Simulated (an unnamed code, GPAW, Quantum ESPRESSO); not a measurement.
# Bands by layer and vacuum level of monolayer ZrSeS, part 5 of 9

How far below the vacuum do the levels of monolayer ZrSeS lie, and where along the normal do they sit?

unnamed code, Quantum ESPRESSO 7.5 and GPAW 26.7.0; DFT, LDA, plane-wave PAW, default files, scalar-relativistic (the session's first sound run).

So far, gap on the k-mesh (eV): step 2 (the crystal that the slab is cut from) 0.587.

### 6. The same cell in Quantum ESPRESSO

This step: DFT, LDA, plane waves, ultrasoft GBRV pseudopotentials, scalar-relativistic (Quantum ESPRESSO 7.5).

The main run's cell is run in Quantum ESPRESSO, with other potentials, to see which digits hang on the program.

Contents of scf.in:

```
&control
  calculation = 'scf'
  prefix = 'pes'
  outdir = './tmp'
  pseudo_dir = './pp'
  tprnfor = .true.
  tefield = .true.
  dipfield = .true.
/
&system
  ibrav = 0
  nat = 3
  ntyp = 3
  ecutwfc = 40.0
  ecutrho = 200.0
  occupations = 'smearing'
  nbnd = 20
  smearing = 'fd'
  degauss = 0.00147
  edir = 3
  emaxpos = 0.98
  eopreg = 0.04
  eamp = 0.0
/
&electrons
  conv_thr = 1.8e-08
  mixing_beta = 0.3
  electron_maxstep = 120
  mixing_mode = 'local-TF'
/
ATOMIC_SPECIES
S 32.0600 s_lda_v1.4.uspp.F.UPF
Zr 91.2240 zr_lda_v1.uspp.F.UPF
Se 78.9710 se_lda_v1.uspp.F.UPF
CELL_PARAMETERS angstrom
 3.750023834 0.000000000 0.000000000
 -1.875011917 3.247615905 0.000000000
 0.000000000 0.000000000 17.997287894
ATOMIC_POSITIONS crystal
S 0.333333333 0.666666667 0.580424045
Zr 0.000000000 -0.000000000 0.506680378
Se 0.666666667 0.333333333 0.419396122
K_POINTS automatic
12 12 1 0 0 0
```

The run is started by

```sh
OMP_NUM_THREADS=1 mpirun -n 4 pw.x -nk 4 -in scf.in > scf.out
```

Output:

```text
Program PWSCF v.7.5 starts

     This program is part of the open-source Quantum ESPRESSO suite
     for quantum simulation of materials; please cite
         "P. Giannozzi et al., J. Phys.:Condens. Matter 21 395502 (2009);
         "P. Giannozzi et al., J. Phys.:Condens. Matter 29 465901 (2017);
         "P. Giannozzi et al., J. Chem. Phys. 152 154105 (2020);
          URL
     in publications or presentations arising from this work. More details at

     Parallel version (MPI & OpenMP), running on       4 processor cores
     Number of MPI processes:                 4
     Threads/MPI process:                     1

     MPI processes distributed on     1 nodes
     739973 MiB available memory on the printing compute node when the environment starts

     Current dimensions of program PWSCF are:
     Max number of different atomic species (ntypx) = 10
     Max number of k-points (npk) =  40000
     Max angular momentum in pseudopotentials (lmaxx) =  4
     Presently no symmetry can be used with electric field

     K-points division:     npool     =       4
     Subspace diagonalization in iterative solution of the eigenvalue problem:
     a serial algorithm will be used

     G-vector sticks info
     --------------------
     sticks:   dense  smooth     PW     G-vecs:    dense   smooth      PW
     Sum         685     559    187                70581    50675    9361

     Using Slab Decomposition

     bravais-lattice index     =            0
     lattice parameter (alat)  =       7.0865  a.u.
     unit-cell volume          =    1479.1164 (a.u.)^3
     number of atoms/cell      =            3
     number of atomic types    =            3
     number of electrons       =        24.00
     number of Kohn-Sham states=           20
     kinetic-energy cutoff     =      40.0000  Ry
     charge density cutoff     =     200.0000  Ry
     scf convergence threshold =      1.8E-08
     mixing beta               =       0.3000
     number of iterations used =            8  local-TF  mixing
     Exchange-correlation= SLA  PZ   NOGX NOGC
                           (   1   1   0   0   0   0   0)

     celldm(1)=   7.086518  celldm(2)=   0.000000  celldm(3)=   0.000000
     celldm(4)=   0.000000  celldm(5)=   0.000000  celldm(6)=   0.000000

     crystal axes: (cart. coord. in units of alat)
               a(1) = (   1.000000   0.000000   0.000000 )
               a(2) = (  -0.500000   0.866025   0.000000 )
               a(3) = (   0.000000   0.000000   4.799246 )

     reciprocal axes: (cart. coord. in units 2 pi/alat)
               b(1) = (  1.000000  0.577350 -0.000000 )
               b(2) = (  0.000000  1.154701  0.000000 )
               b(3) = (  0.000000 -0.000000  0.208366 )

     PseudoPot. # 1 for S  read from file:
     ./pp/s_lda_v1.4.uspp.F.UPF
     Pseudo is Ultrasoft + core correction, Zval =  6.0
     Generated by new atomic code, or converted to UPF format
     Using radial grid of  907 points,  6 beta functions with:
                l(1) =   0
                l(2) =   0
                l(3) =   1
                l(4) =   1
                l(5) =   2
                l(6) =   2
     Q(r) pseudized with  8 coefficients,  rinner =    1.300   1.300   1.300
                                                       1.300   1.300

     PseudoPot. # 2 for Zr read from file:
     ./pp/zr_lda_v1.uspp.F.UPF
     Pseudo is Ultrasoft + core correction, Zval = 12.0
     Generated by new atomic code, or converted to UPF format
     Using radial grid of  887 points,  6 beta functions with:
                l(1) =   0
                l(2) =   0
                l(3) =   1
                l(4) =   1
                l(5) =   2
                l(6) =   2
     Q(r) pseudized with  6 coefficients,  rinner =    1.200   1.200   1.200
                                                       1.200   1.200

     PseudoPot. # 3 for Se read from file:
     ./pp/se_lda_v1.uspp.F.UPF
     Pseudo is Ultrasoft + core correction, Zval =  6.0
     Generated by new atomic code, or converted to UPF format
     Using radial grid of  877 points,  6 beta functions with:
                l(1) =   0
                l(2) =   0
                l(3) =   1
                l(4) =   1
                l(5) =   2
                l(6) =   2
     Q(r) pseudized with  8 coefficients,  rinner =    1.300   1.300   1.300
                                                       1.300   1.300

     atomic species   valence    mass     pseudopotential
     S                 6.00    32.06000     S ( 1.00)
     Zr               12.00    91.22400     Zr( 1.00)
     Se                6.00    78.97100     Se( 1.00)

     No symmetry found

   Cartesian axes

     site n.     atom                  positions (alat units)
         1        S      tau(   1) = (  -0.0000000   0.5773503   2.7855979  )
         2        Zr     tau(   2) = (   0.0000000   0.0000000   2.4316839  )
         3        Se     tau(   3) = (   0.5000000   0.2886751   2.0127853  )

     number of k points=    74  Fermi-Dirac smearing, width (Ry)=  0.0015
                       cart. coord. in units 2pi/alat
        k(    1) = (   0.0000000   0.0000000   0.0000000), wk =   0.0138889
        k(    2) = (   0.0000000   0.0962250   0.0000000), wk =   0.0277778
        k(    3) = (   0.0000000   0.1924501   0.0000000), wk =   0.0277778
        k(    4) = (   0.0000000   0.2886751   0.0000000), wk =   0.0277778
        k(    5) = (   0.0000000   0.3849002   0.0000000), wk =   0.0277778
        k(    6) = (   0.0000000   0.4811252   0.0000000), wk =   0.0277778
        k(    7) = (   0.0000000  -0.5773503   0.0000000), wk =   0.0138889
        k(    8) = (   0.0833333   0.0481125   0.0000000), wk =   0.0277778
        k(    9) = (   0.0833333   0.1443376   0.0000000), wk =   0.0277778
        k(   10) = (   0.0833333   0.2405626   0.0000000), wk =   0.0277778
        k(   11) = (   0.0833333   0.3367877   0.0000000), wk =   0.0277778
        k(   12) = (   0.0833333   0.4330127   0.0000000), wk =   0.0277778
        k(   13) = (   0.0833333   0.5292377   0.0000000), wk =   0.0277778
        k(   14) = (   0.0833333  -0.5292377   0.0000000), wk =   0.0277778
        k(   15) = (   0.0833333  -0.4330127   0.0000000), wk =   0.0277778
        k(   16) = (   0.0833333  -0.3367877   0.0000000), wk =   0.0277778
[...]
k(   67) = (   0.4166667   0.1443376   0.0000000), wk =   0.0277778
        k(   68) = (  -0.5000000  -0.2886751   0.0000000), wk =   0.0138889
        k(   69) = (  -0.5000000  -0.1924501   0.0000000), wk =   0.0277778
[...]
-50.8165 -28.9953 -28.9115 -28.8620 -13.8877 -13.5293  -5.7935  -5.0224
    -4.5092  -4.4012  -2.8784  -2.7159  -0.8216   0.8213   1.1333   2.8790
     3.2385   4.3739   5.3440   5.5344

          k = 0.0000 0.4811 0.0000 (  6332 PWs)   bands (ev):

   -50.8138 -29.0354 -28.9023 -28.8707 -13.7997 -13.4057  -6.1943  -4.9560
    -4.5168  -4.2209  -3.0530  -2.8829  -0.9122   0.9305   1.1860   3.4111
     3.5611   4.1585   4.9098   6.0926

          k = 0.0000-0.5774 0.0000 (  6348 PWs)   bands (ev):

   -50.8128 -29.0499 -28.8989 -28.8739 -13.7899 -13.3330  -6.3660  -4.8451
    -4.5283  -4.2352  -3.1335  -2.8688  -0.9478   0.9653   1.1840   3.4823
     3.7515   4.2841   4.6943   6.1248

          k = 0.0833 0.0481 0.0000 (  6287 PWs)   bands (ev):

   -50.8268 -28.9468 -28.8411 -28.8290 -14.5797 -13.5088  -5.7117  -4.9489
    -4.7721  -2.6687  -2.3207  -2.0517  -0.4892  -0.3040   0.5640   2.7315
     3.1901   3.3217   4.0188   4.3771

          k = 0.0833 0.1443 0.0000 (  6317 PWs)   bands (ev):

[...]
2.9393   3.7580   4.3000   4.6764

          k = 0.0833 0.2406 0.0000 (  6299 PWs)   bands (ev):

[...]
2.7679   4.2961   4.7466   5.1743

          k = 0.0833 0.3368 0.0000 (  6309 PWs)   bands (ev):

[...]
2.9593   4.7563   5.1729   5.6753

          k = 0.0833 0.4330 0.0000 (  6316 PWs)   bands (ev):

[...]
3.4440   4.6066   5.3839   5.7662

          k = 0.0833 0.5292 0.0000 (  6332 PWs)   bands (ev):

[...]
3.7969   4.5364   4.9364   6.3517

          k = 0.0833-0.5292 0.0000 (  6332 PWs)   bands (ev):

[...]
3.7969   4.5364   4.9364   6.3514

          k = 0.0833-0.4330 0.0000 (  6316 PWs)   bands (ev):

[...]
3.4440   4.6066   5.3839   5.7660

          k = 0.0833-0.3368 0.0000 (  6309 PWs)   bands (ev):

[...]
2.9593   4.7563   5.1730   5.6754

          k = 0.0833-0.2406 0.0000 (  6299 PWs)   bands (ev):

[...]
k = 0.0833-0.1443 0.0000 (  6317 PWs)   bands (ev):

[...]
k = 0.0833-0.0481 0.0000 (  6287 PWs)   bands (ev):

[...]
k = 0.1667 0.0962 0.0000 (  6299 PWs)   bands (ev):

[...]
k = 0.1667 0.1925 0.0000 (  6299 PWs)   bands (ev):

[...]
k = 0.1667 0.2887 0.0000 (  6301 PWs)   bands (ev):

[...]
k = 0.1667 0.3849 0.0000 (  6310 PWs)   bands (ev):

[...]
k = 0.1667-0.4811 0.0000 (  6330 PWs)   bands (ev):

[...]
k = 0.1667-0.3849 0.0000 (  6310 PWs)   bands (ev):

[...]
k = 0.1667-0.2887 0.0000 (  6301 PWs)   bands (ev):

[...]
k = 0.1667-0.1925 0.0000 (  6299 PWs)   bands (ev):

[...]
k = 0.1667-0.0962 0.0000 (  6299 PWs)   bands (ev):

[...]
k = 0.1667-0.0000 0.0000 (  6317 PWs)   bands (ev):

[...]
k = 0.2500-0.4330 0.0000 (  6333 PWs)   bands (ev):

[...]
k = 0.2500-0.3368 0.0000 (  6310 PWs)   bands (ev):

[...]
k = 0.2500-0.2406 0.0000 (  6309 PWs)   bands (ev):

[...]
k = 0.2500-0.1443 0.0000 (  6322 PWs)   bands (ev):

[...]
k = 0.2500-0.0481 0.0000 (  6299 PWs)   bands (ev):

[...]
k = 0.3333-0.3849 0.0000 (  6330 PWs)   bands (ev):

[...]
k = 0.3333-0.2887 0.0000 (  6316 PWs)   bands (ev):

[...]
k = 0.3333-0.1925 0.0000 (  6322 PWs)   bands (ev):

[...]
k = 0.3333-0.0962 0.0000 (  6309 PWs)   bands (ev):

[...]
k = 0.4167 0.2406 0.0000 (  6332 PWs)   bands (ev):

[...]
k = 0.4167 0.3368 0.0000 (  6332 PWs)   bands (ev):

[...]
k = 0.4167 0.4330 0.0000 (  6339 PWs)   bands (ev):

[...]
k = 0.4167 0.5292 0.0000 (  6368 PWs)   bands (ev):

[...]
k = 0.4167 0.6255 0.0000 (  6368 PWs)   bands (ev):

[...]
k = 0.4167 0.7217 0.0000 (  6339 PWs)   bands (ev):

[...]
k = 0.4167-0.3368 0.0000 (  6332 PWs)   bands (ev):

[...]
k = 0.4167-0.2406 0.0000 (  6332 PWs)   bands (ev):

[...]
k = 0.4167-0.1443 0.0000 (  6316 PWs)   bands (ev):

[...]
k = 0.4167-0.0481 0.0000 (  6310 PWs)   bands (ev):

[...]
k = 0.4167 0.0481 0.0000 (  6310 PWs)   bands (ev):

[...]
k = 0.4167 0.1443 0.0000 (  6316 PWs)   bands (ev):

[...]
3.4440   4.6066   5.3839   5.7660

          k =-0.5000-0.2887 0.0000 (  6348 PWs)   bands (ev):

[...]
3.7515   4.2841   4.6943   6.1248

          k =-0.5000-0.1925 0.0000 (  6332 PWs)   bands (ev):

[...]
3.7969   4.5364   4.9364   6.3514

          k =-0.5000-0.0962 0.0000 (  6330 PWs)   bands (ev):

[...]
3.6924   5.1076   5.6355   6.1398

          k =-0.5000 0.0000 0.0000 (  6333 PWs)   bands (ev):

   -50.8128 -29.0063 -28.9196 -28.8983 -13.5906 -13.5476  -5.6822  -5.2730
    -4.6304  -4.0414  -3.8867  -3.0414  -0.0213   0.6252   1.0737   2.5185
     3.6242   5.5736   5.8517   6.3201

          k =-0.5000 0.0962 0.0000 (  6330 PWs)   bands (ev):

   -50.8128 -29.0205 -28.9057 -28.8976 -13.6826 -13.4518  -5.9313  -5.1758
    -4.4942  -4.0840  -3.6937  -3.0683  -0.2777   0.7800   1.0870   2.6986
     3.6924   5.1076   5.6355   6.1398

          k =-0.5000 0.1925 0.0000 (  6332 PWs)   bands (ev):

   -50.8128 -29.0414 -28.8990 -28.8827 -13.7613 -13.3654  -6.2455  -4.9894
    -4.4555  -4.1833  -3.2036  -3.0928  -0.7085   0.9293   1.1425   3.1357
     3.7969   4.5364   4.9364   6.3518

          k =-0.5000-0.8660 0.0000 (  6348 PWs)   bands (ev):

   -50.8128 -29.0499 -28.8989 -28.8739 -13.7899 -13.3330  -6.3660  -4.8451
    -4.5283  -4.2352  -3.1335  -2.8688  -0.9478   0.9653   1.1840   3.4823
     3.7515   4.2841   4.6943   6.1248

     the Fermi energy is    -1.4004 ev

!    total energy              =    -166.88336136 Ry
     estimated scf accuracy    <          3.6E-09 Ry
     smearing contrib. (-TS)   =      -0.00000000 Ry
     internal energy E=F+TS    =    -166.88336136 Ry

     The total energy is F=E-TS. E is the sum of the following terms:
     one-electron contribution =    -591.77089067 Ry
     hartree contribution      =     296.32075594 Ry
     xc contribution           =     -55.40325382 Ry
     ewald contribution        =     183.97002557 Ry
     electric field correction =       0.00000161 Ry

     convergence has been achieved in  16 iterations

     negative rho (up, down):  6.300E-02 0.000E+00

     Forces acting on atoms (cartesian axes, Ry/au):

     atom    1 type  1   force =    -0.00000000    0.00000002    0.00279435
     atom    2 type  2   force =     0.00000001   -0.00000013    0.00184903
     atom    3 type  3   force =    -0.00000001    0.00000012   -0.00464337

     Total force =     0.005726     Total SCF correction =     0.000086

     XML data file, charge density, pseudopotentials, collected wavefunctions

     Called by init_run:

     Called by electrons:

     Called by c_bands:

     Called by *egterg:

     Called by h_psi:

     General routines

     Parallel routines

=------------------------------------------------------------------------------=
   JOB DONE.
=------------------------------------------------------------------------------=
[key lines of the parts left out:]
Dipole field          0.0001 Ry au,
```

Numbers from this step:

```
free energy       : -2270.5638 eV
Fermi energy      : -1.400 eV
gap on the k-mesh : 0.8534 eV
```

### 7. Quantum ESPRESSO: planar potential

pp.x writes the bare plus Hartree potential and average.x takes its planar mean, whose flat part in the vacuum is the vacuum level.

Contents of pp.in:

```
&inputpp
  prefix = 'pes'
  outdir = './tmp'
  filplot = 'v.dat'
  plot_num = 11
/
```

Contents of average.in:

```
1
v.dat
1.0
400
3
3.779
```

The run is started by

```sh
OMP_NUM_THREADS=1 pp.x -in pp.in > pp.out
OMP_NUM_THREADS=1 average.x < average.in > average.out
```

Output:

```text
[banner, memory and clock lines left out]
Program POST-PROC v.7.5 starts

          URL

     ./tmp/pes.save/

     IMPORTANT: XC functional enforced from input :
     Exchange-correlation= PZ
                           (   1   1   0   0   0   0   0)
     Any further DFT definition will be discarded
     Please, verify this is what you really want

     G-vector sticks info

     negative rho (up, down):  6.300E-02 0.000E+00

     Adding external electric field

     Computed dipole along edir(3) :
        Dipole                0.0137 Ry au,          0.0349 Debye
        Dipole field          0.0001 Ry au,

        Potential amp.       -0.0076 Ry
        Total length         32.6495 bohr

     Calling punch_plot, plot_num =  11

     Adding external electric field

     Computed dipole along edir(3) :
        Dipole                0.0137 Ry au,          0.0349 Debye
        Dipole field          0.0001 Ry au,

        Potential amp.       -0.0076 Ry
        Total length         32.6495 bohr

     Writing data to file  v.dat
     Message from routine chdens:
     namelist plot not found or invalid, exiting
```

This step gave:

* ionisation potential, upper face: 6.077 eV
* upper vacuum level less the lowest empty level (Kohn–Sham affinity): 5.223 eV
* ionisation potential, lower face: 6.185 eV

From the valence-band maximum. The planar mean, electrostatic potential by z:

```csv
z (Å),"planar mean, electrostatic potential (eV)"
0,6.13
1,6.18
2,6.18
3,6.18
4,6.18
5,6.17
6,5.79
7,-1.91
8,-7.08
9,-18.2
10,-7.56
11,-0.500
12,5.79
13,6.06
14,6.08
15,6.08
16,6.08
17,6.08
```

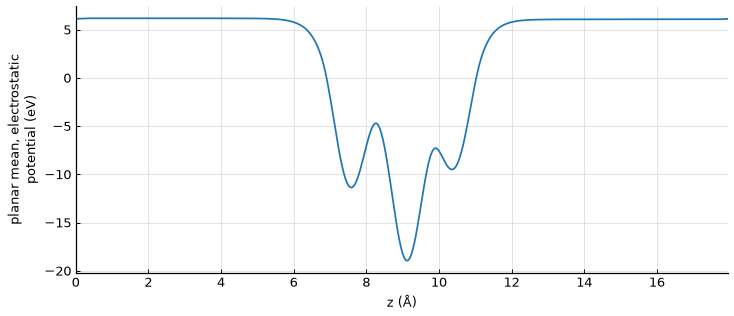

Planar mean, electrostatic potential, plotted against z.

(Part 5 of 9 ends here.)

[Logs are printed without paths, hosts, clocks, repeated set-up lines and the standing remarks that a program may print on its own settings, such as how far it seeks lower states.]

[Hosts, paths, dates, database ids (printed as entryN), source tags and the programs' standing remarks are cut or masked in the printed files.]

[Maps of the electrostatic potential energy from the unnamed code leave out the sawtooth potential of an applied field or a dipole correction, so their vacuum need not be flat; work functions include it.]
